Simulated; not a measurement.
# MnO (Manganosite, Fm-3m): cost and accuracy of phonon frequencies, part 3 of 3

Aim: how much do the phonons of MnO (Manganosite, Fm-3m) hang on the functional and the potentials, and what does each cost?

DFT PBEsol+U, scalar-relativistic, plane waves, PAW; PAW set soft_1 (the session's first sound run).

So far, highest optical mode at the zone centre (no LO-TO term) (cm⁻¹): step 9 (phonons at this level, U eff Mn: 3.9 eV, level PBEsol+U, PAW; PAW set soft 1) 475; step 11 (phonons at this level, level PBEsol, PAW; PAW set soft 1) 431.

**12. Relaxation at the next level, level LDA+U, PAW; PAW set soft 1, U eff Mn: 3.9 eV**

LDA is the simplest rung. It overbinds, so a smaller cell is to be expected. The cell is relaxed at this level first, starting from the base cell; the level goes from PBEsol+U, PAW; PAW set soft_1 to LDA+U, PAW; PAW set soft_1.

This step: DFT LDA+U, scalar-relativistic, plane waves, PAW; PAW set soft_1.

input.yaml reads:

```yaml
crystal:
  lattice:
    - [2.2407743879, 0.0, -2.2407743879]
    - [2.2407743879, -2.2407743879, 0.0]
    - [-2.1766328073, -2.1766328073, -4.4174071951]
  atoms:
    - { symbol: Mn, position: [0.0, 0.5, 0.5], spin: -4.65 }
    - { symbol: Mn, position: [0.0, 0.0, 0.0], spin: 4.65 }
    - { symbol: O, position: [0.5, 0.25, 0.75] }
    - { symbol: O, position: [0.5, 0.75, 0.25] }
kpoints:
  mp_grid: { grid: [12, 12, 12] }
hamiltonian:
  xc: lda
  hubbard:
    sites: [{ species: Mn, l: d, u_eff: 3.9 }]
    projectors: ortho-atomic
  pseudopotentials: { kind: paw, paw: { folder: soft_1 }, xc_functional: pbe }
scf:
  occupations: { method: gaussian, width: 0.02 }
output:
  forces: true
  stress: true
  eigenvalues: true
  populations: true
magnetization:
  spin_polarized: true
relax:
  adjacent_minimum: "off"
  f_tol: 0.001
  max_steps: 60
  cell: { stress_tol: 0.01 }
```

Run with:

```bash
$ dft run input.yaml --threads 4 --pin off --max-ram 16384MiB --backend cpu --events-out ev --progress --plain --runs-dir out
```

Numbers of over 12 decimals in the logs are rounded to 6 here.

The log of the run:

```text
[...]
Crystal: 4 atoms, lattice volume = 44.038 Å³
Basis set: ecut = 420 eV, 845 PW (Γ)
Bands: 31, of which v1, the nominal top of the filled ones, is band 21 counted from 1 (20 counted from 0)
Symmetry: 12 space group operations
[...]
k-points: 189 of 1728
[...]
Starting moments: Σ|m| = 9.3 μB on 2 of 4 sites
[...]
- { symbol: Mn, position: [0.0, 0.0, -1.1102230246251565e-16] }
    - { symbol: O, position: [0.500000, 0.250000, 0.750000] }
    - { symbol: O, position: [0.500000, 0.750000, 0.25] }
--- Löwdin populations: 4 sites ---
  site symbol       q [e]    m [muB]
     0     Mn     13.7861    -4.6499
     1     Mn     13.7861     4.6499
     2      O      7.0785    -0.0000
     3      O      7.0785    -0.0000
  spilling = 0.006446 (of n_electrons = 42.000000)
[key lines of the parts left out:]
SCF converged after 6 iterations
Magnetization: 0.0000 μB (21.0000 up, 21.0000 down)
Free energy (F): -8790.457886 eV
Fermi energy:    13.021544 eV
P = ⅓ Tr σ = -0.0038 GPa (-0.038 kbar)
```

Wall time 29 s (4 threads of Arm Neoverse V1, shared host); peak memory 0.76 GiB.

The steps of the relaxation:

```
step  energy less that of the first step (eV)  largest force component (eV/Å)  pressure (GPa)  volume (Å³)
   1                                   0.0000                          0.0000           -6.31        44.04
   2                                  -0.0370                          0.0000           -1.61        42.74
   3                                  -0.0406                          0.0000            0.10        42.30
   4                                  -0.0405                          0.0000            0.00        42.33
  5*                                  -0.0356                          0.0000           -0.15        42.33
   6                                  -0.0357                          0.0000            0.00        42.29
  7*                                  -0.0356                          0.0000            0.00        42.29
```

Relaxation steps marked * repeat the geometry before them on a plane-wave basis chosen anew for their cell, so energy and pressure can jump there.

The run keeps the 12 symmetry operations that it works with, so distortions that break them were not tested.

| conventional cell, symmetrised | before | after | change |
| --- | --- | --- | --- |
| a (Å) | 3.169 | 3.128 | -1.3 % |
| b (Å) | 3.169 | 3.128 | -1.3 % |
| c (Å) | 7.596 | 7.488 | -1.4 % |
| volume (Å³/atom) | 11.01 | 10.57 | -4.0 % |

Final coordinates:

```cif
data_structure
_symmetry_space_group_name_H-M 'P 1'
_symmetry_Int_Tables_number 1
_cell_length_a 3.1277
_cell_length_b 3.1277
_cell_length_c 5.3089
_cell_angle_alpha 90.000
_cell_angle_beta 72.868
_cell_angle_gamma 60.000
_cell_volume 42.29
loop_
_atom_site_label
_atom_site_type_symbol
_atom_site_fract_x
_atom_site_fract_y
_atom_site_fract_z
_atom_site_occupancy
Mn1 Mn 0.00000 0.50000 0.50000 1
Mn2 Mn 0.00000 0.00000 0.00000 1
O3 O 0.50000 0.25000 0.75000 1
O4 O 0.50000 0.75000 0.25000 1
```

The volume is 10.57 Å³/atom, -4.0 % against the base level.

The cell shrank by 4.0 % in volume.

**13. Phonons at this level, U eff Mn: 3.9 eV, level LDA+U, PAW; PAW set soft 1**

Phonons at this level's own cell.

input.yaml, the sections that differ from step 12:

```yaml
crystal:
  lattice:
    - [2.2116226462, 0.0, -2.2116226462]
    - [2.2116226462, -2.2116226462, 0.0]
    - [-2.145097634, -2.145097634, -4.3567202801]
  atoms:
    - { symbol: Mn, position: [0.0, 0.5, 0.5], spin: -4.58 }
    - { symbol: Mn, position: [0.0, 0.0, 0.0], spin: 4.58 }
    - { symbol: O, position: [0.5, 0.25, 0.75] }
    - { symbol: O, position: [0.5, 0.75, 0.25] }
scf:
  occupations: { method: gaussian, width: 0.02 }
  convergence: { dr2_threshold: 1.0e-10 }
output:
  eigenvalues: true
  populations: true
phonons:
  method: dfpt
  dielectric: true
  rigid_motions: translations
# kpoints, hamiltonian, magnetization: as in step 12
# relax: removed
```

The log of the run:

```text
[...]
Crystal: 4 atoms, lattice volume = 42.294 Å³
Basis set: ecut = 420 eV, 821 PW (Γ), exchange–correlation on 72×72×72 points (8 copies of the dense FFT grid, shifted against one another)
Bands: 31, of which v1, the nominal top of the filled ones, is band 21 counted from 1 (20 counted from 0)
Symmetry: 12 space group operations
[...]
k-points: 189 of 1728
[...]
ω (cm⁻¹)  modes    IR ((D/Å)²/amu)
[...]
280.64      1            20.6364
        293.09      1             0.0000
        488.33      1             0.0000
        524.51      1            21.5385
--- Löwdin populations: 4 sites ---
  site symbol       q [e]    m [muB]
     0     Mn     13.7861    -4.6499
     1     Mn     13.7861     4.6499
     2      O      7.0785     0.0000
     3      O      7.0785     0.0000
  spilling = 0.006446 (of n_electrons = 42.000000)
[key lines of the parts left out:]
SCF converged after 3 iterations
Magnetization: 0.0000 μB (21.0000 up, 21.0000 down)
Free energy (F): -8790.457887 eV
Fermi energy:    13.021542 eV
```

Run time: 10 min. Hardware: 4 threads; peak memory 5.5 GiB.

Without the LO-TO term. Patterns of degenerate modes are one choice out of their space. Modes at Γ, with each element's share of the kinetic energy:

```csv
mode,frequency (cm⁻¹),Mn %,O %
1,0.0,77,23
2,0.0,77,23
3,0.0,77,23
4,137.3,100,0
5,137.3,100,0
6,246.1,23,77
7,246.1,23,77
8,253.3,0,100
9,253.3,0,100
10,293.1,100,0
11,296.1,23,77
12,488.3,0,100
```

The highest optical mode at the zone centre (no LO-TO term) is 488.3 cm⁻¹, +13.3 cm⁻¹ against the base run, at a volume -4.0 % from the base. Acoustic zeros apart, the lowest mode solved is real, 137 cm⁻¹.

**14. Relaxation at the next level, level PBE+U, PAW; PAW set soft 1, U eff Mn: 3.9 eV**

PBE is the common GGA; it tends to give cells a little large. The cell is relaxed at this level first, starting from the base cell; the level goes from PBEsol+U, PAW; PAW set soft_1 to PBE+U, PAW; PAW set soft_1.

This step: DFT PBE+U, scalar-relativistic, plane waves, PAW; PAW set soft_1.

input.yaml reads:

```yaml
crystal:
  lattice:
    - [2.2407743879, 0.0, -2.2407743879]
    - [2.2407743879, -2.2407743879, 0.0]
    - [-2.1766328073, -2.1766328073, -4.4174071951]
  atoms:
    - { symbol: Mn, position: [0.0, 0.5, 0.5], spin: -4.65 }
    - { symbol: Mn, position: [0.0, 0.0, 0.0], spin: 4.65 }
    - { symbol: O, position: [0.5, 0.25, 0.75] }
    - { symbol: O, position: [0.5, 0.75, 0.25] }
kpoints:
  mp_grid: { grid: [12, 12, 12] }
hamiltonian:
  xc: pbe
  hubbard:
    sites: [{ species: Mn, l: d, u_eff: 3.9 }]
    projectors: ortho-atomic
  pseudopotentials: { kind: paw, paw: { folder: soft_1 } }
scf:
  occupations: { method: gaussian, width: 0.02 }
output:
  forces: true
  stress: true
  eigenvalues: true
  populations: true
magnetization:
  spin_polarized: true
relax:
  adjacent_minimum: "off"
  f_tol: 0.001
  max_steps: 60
  cell: { stress_tol: 0.01 }
```

The log of the run:

```text
[...]
Crystal: 4 atoms, lattice volume = 44.038 Å³
Basis set: ecut = 420 eV, 845 PW (Γ), exchange–correlation on 48×48×72 points (8 copies of the dense FFT grid, shifted against one another)
Bands: 31, of which v1, the nominal top of the filled ones, is band 21 counted from 1 (20 counted from 0)
Symmetry: 12 space group operations
[...]
- { symbol: Mn, position: [0.0, 0.0, 0.0] }
    - { symbol: O, position: [0.500000, 0.250000, 0.75] }
    - { symbol: O, position: [0.500000, 0.750000, 0.25] }
--- Löwdin populations: 4 sites ---
  site symbol       q [e]    m [muB]
     0     Mn     13.7432    -4.7264
     1     Mn     13.7432     4.7264
     2      O      7.1209    -0.0000
     3      O      7.1209    -0.0000
  spilling = 0.006470 (of n_electrons = 42.000000)
[key lines of the parts left out:]
SCF converged after 6 iterations
Magnetization: 0.0000 μB (21.0000 up, 21.0000 down)
Free energy (F): -8931.245043 eV
Fermi energy:    11.721640 eV
P = ⅓ Tr σ = 0.0042 GPa (0.042 kbar)
```

Run time: 33 s. Hardware: 4 threads; peak memory 0.78 GiB.

Relaxation path:

```csv
step,energy less that of the first step (eV),largest force component (eV/Å),pressure (GPa),volume (Å³)
1,0.0000,0.0000,6.43,44.04
2,-0.0298,0.0000,1.61,45.39
3,-0.0311,0.0000,0.09,45.86
4,-0.0310,0.0000,0.00,45.89
5,-0.0310,0.0000,0.00,45.89
6*,-0.0367,0.0000,0.14,45.89
7,-0.0366,0.0000,0.00,45.93
8*,-0.0367,0.0000,0.00,45.93
```

Relaxation steps marked * repeat the geometry before them on a plane-wave basis chosen anew for their cell, so energy and pressure can jump there.

The run keeps the 12 symmetry operations that it works with, so distortions that break them were not tested.

| conventional cell, symmetrised | before | after | change |
| --- | --- | --- | --- |
| a (Å) | 3.169 | 3.211 | +1.3 % |
| b (Å) | 3.169 | 3.211 | +1.3 % |
| c (Å) | 7.596 | 7.716 | +1.6 % |
| volume (Å³/atom) | 11.01 | 11.48 | +4.3 % |

Final coordinates:

```cif
data_structure
_symmetry_space_group_name_H-M 'P 1'
_symmetry_Int_Tables_number 1
_cell_length_a 3.2111
_cell_length_b 3.2111
_cell_length_c 5.4678
_cell_angle_alpha 90.000
_cell_angle_beta 72.924
_cell_angle_gamma 60.000
_cell_volume 45.93
loop_
_atom_site_label
_atom_site_type_symbol
_atom_site_fract_x
_atom_site_fract_y
_atom_site_fract_z
_atom_site_occupancy
Mn1 Mn 0.00000 0.50000 0.50000 1
Mn2 Mn 0.00000 0.00000 0.00000 1
O3 O 0.50000 0.25000 0.75000 1
O4 O 0.50000 0.75000 0.25000 1
```

The volume is 11.48 Å³/atom, +4.3 % against the base level.

The cell grew by 4.3 % in volume.

**15. Phonons at this level, U eff Mn: 3.9 eV, level PBE+U, PAW; PAW set soft 1**

Phonons at this level's own cell.

input.yaml, the sections that differ from step 14:

```yaml
crystal:
  lattice:
    - [2.2705819773, 0.0, -2.2705819773]
    - [2.2705819773, -2.2705819773, 0.0]
    - [-2.2129730697, -2.2129730697, -4.483555047]
  atoms:
    - { symbol: Mn, position: [0.0, 0.5, 0.5], spin: -4.7 }
    - { symbol: Mn, position: [0.0, 0.0, 0.0], spin: 4.7 }
    - { symbol: O, position: [0.5, 0.25, 0.75] }
    - { symbol: O, position: [0.5, 0.75, 0.25] }
scf:
  occupations: { method: gaussian, width: 0.02 }
  convergence: { dr2_threshold: 1.0e-10 }
output:
  eigenvalues: true
  populations: true
phonons:
  method: dfpt
  dielectric: true
  rigid_motions: translations
# kpoints, hamiltonian, magnetization: as in step 14
# relax: removed
```

The log of the run:

```text
[...]
Crystal: 4 atoms, lattice volume = 45.933 Å³
Basis set: ecut = 420 eV, 911 PW (Γ), exchange–correlation on 80×80×80 points (8 copies of the dense FFT grid, shifted against one another)
Bands: 31, of which v1, the nominal top of the filled ones, is band 21 counted from 1 (20 counted from 0)
Symmetry: 12 space group operations
[...]
k-points: 189 of 1728
[...]
ω (cm⁻¹)  modes    IR ((D/Å)²/amu)
[...]
242.51      1            20.9336
        285.40      1             0.0000
        463.56      1             0.0000
        499.87      1            21.6542
--- Löwdin populations: 4 sites ---
  site symbol       q [e]    m [muB]
     0     Mn     13.7432    -4.7264
     1     Mn     13.7432     4.7264
     2      O      7.1209     0.0000
     3      O      7.1209     0.0000
  spilling = 0.006470 (of n_electrons = 42.000000)
[key lines of the parts left out:]
SCF converged after 3 iterations
Magnetization: 0.0000 μB (21.0000 up, 21.0000 down)
Free energy (F): -8931.245043 eV
Fermi energy:    11.721638 eV
```

The job ended after 13 min (4 threads; peak memory 6.1 GiB; 52 min of CPU time).

The highest optical mode at the zone centre (no LO-TO term) is 463.6 cm⁻¹, -11.4 cm⁻¹ against the base run, at a volume +4.3 % from the base. Acoustic zeros apart, the lowest mode solved is real, 127 cm⁻¹.

**16. Side by side**

Times are for 4 threads of Arm Neoverse V1, shared host. The series side by side:

```csv
no.,level,highest optical mode at the zone centre (no LO-TO term) (cm⁻¹),volume per atom (Å³),lowest optical zone-centre mode (cm⁻¹),time,memory (GiB)
1,"PBEsol+U, PAW; PAW set soft_1",475,11.01,134.0,11 min,5.8
2,"PBEsol, PAW; PAW set soft_1",431.1,10.39,28.42,6.1 min,4.5
3,"LDA+U, PAW; PAW set soft_1",488.3,10.57,137.3,10 min,5.5
4,"PBE+U, PAW; PAW set soft_1",463.6,11.48,127.1,13 min,6.1
```

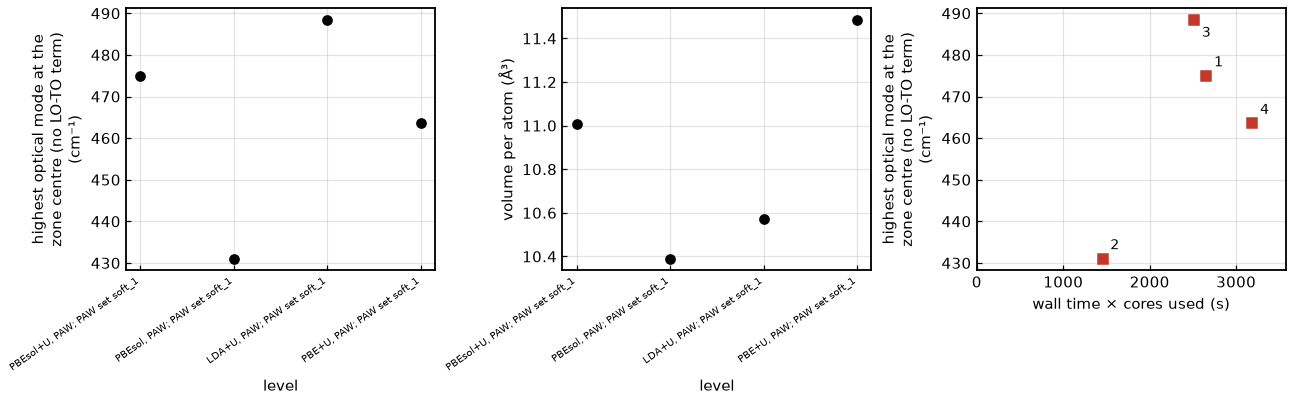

The series as plots; the last panel sets the first result against cost, with the runs numbered as in the table.

**17. Outcome**

```yaml
highest_optical_mode_at_the_zone_centre_no_lo_to_term_pbesol_u_paw_paw_set_soft_1: 475 cm⁻¹
highest_optical_mode_at_the_zone_centre_no_lo_to_term_pbesol_paw_paw_set_soft_1: 431 cm⁻¹
highest_optical_mode_at_the_zone_centre_no_lo_to_term_lda_u_paw_paw_set_soft_1: 488 cm⁻¹
highest_optical_mode_at_the_zone_centre_no_lo_to_term_pbe_u_paw_paw_set_soft_1: 464 cm⁻¹
```

**Reading.** Across the rungs the highest optical mode at the zone centre (no LO-TO term) spans 431 cm⁻¹ (PBEsol, PAW; PAW set soft_1) to 488 cm⁻¹ (LDA+U, PAW; PAW set soft_1), a spread of 12.1 % of the base value, while the cell spans 10.39 (PBEsol, PAW; PAW set soft_1) to 11.48 Å³/atom (PBE+U, PAW; PAW set soft_1). The phonon runs cost from 24 min (PBEsol, PAW; PAW set soft_1) to 52 min (PBE+U, PAW; PAW set soft_1) of CPU time. The lowest optical mode at Γ spans 28 cm⁻¹ (PBEsol, PAW; PAW set soft_1) to 137 cm⁻¹ (LDA+U, PAW; PAW set soft_1). The magnetic order is imposed (antiferromagnetic, q = (0.5, 0.5, 0.5), in the reciprocal basis of the primitive cell) and the runs use its cell of 4 atoms, a multiple of the chemical cell, so that Γ here also holds zone-boundary modes of the chemical cell; it can lower the symmetry of the database entry. The magnetic state is the one that the run reached from its starting moments; a lower one was not ruled out. The PAW files were made for PBE and serve the other functionals too. These are harmonic frequencies at zero temperature: anharmonic shifts, linewidths and thermal expansion are left out.

[Logs are printed without paths, hosts, clocks, repeated set-up lines and the standing remarks that a program may print on its own settings, such as how far it seeks lower states.]

[Hosts, paths, dates, database ids (printed as entryN), source tags and the programs' standing remarks are cut or masked in the printed files.]
